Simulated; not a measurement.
# Zone-centre vibrations of CuCl

CuCl in the hexagonal space group P6₃mc; a = 3.717 Å and c = 6.183 Å. The modes were computed with PBEsol by linear response, at the computed lattice constants. Each line is drawn with a width of 12 cm⁻¹, chosen for the plot; the lines are those of transverse modes, and the longitudinal ones of polar modes lie higher.

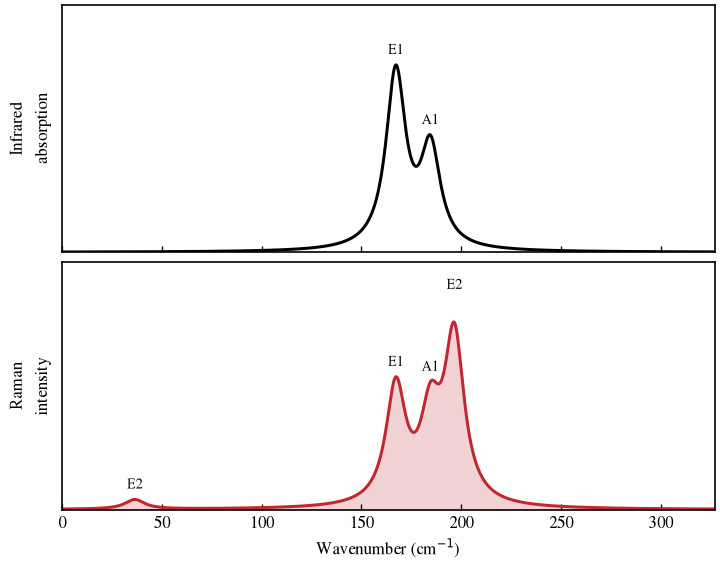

**At which wavenumber is the strongest infrared line?** 167.3 cm⁻¹.

**How many lines does the infrared spectrum show, counting those above 3 % of the strongest?** Two, although there are 9 optical modes at the zone centre.

**Is there a mode that shows in both spectra, and what does that say about the crystal?** Yes, at 167 and 185 cm⁻¹, so the crystal has no centre of inversion.

CuCl normally takes another structure (F4̄3m).

The run (DFPT phonons and Raman tensors, PBEsol, CuCl, 4 atoms, k-mesh 12×12×6, cutoff 420 eV) took 19 min on 4 threads of Arm Neoverse V1, shared host.
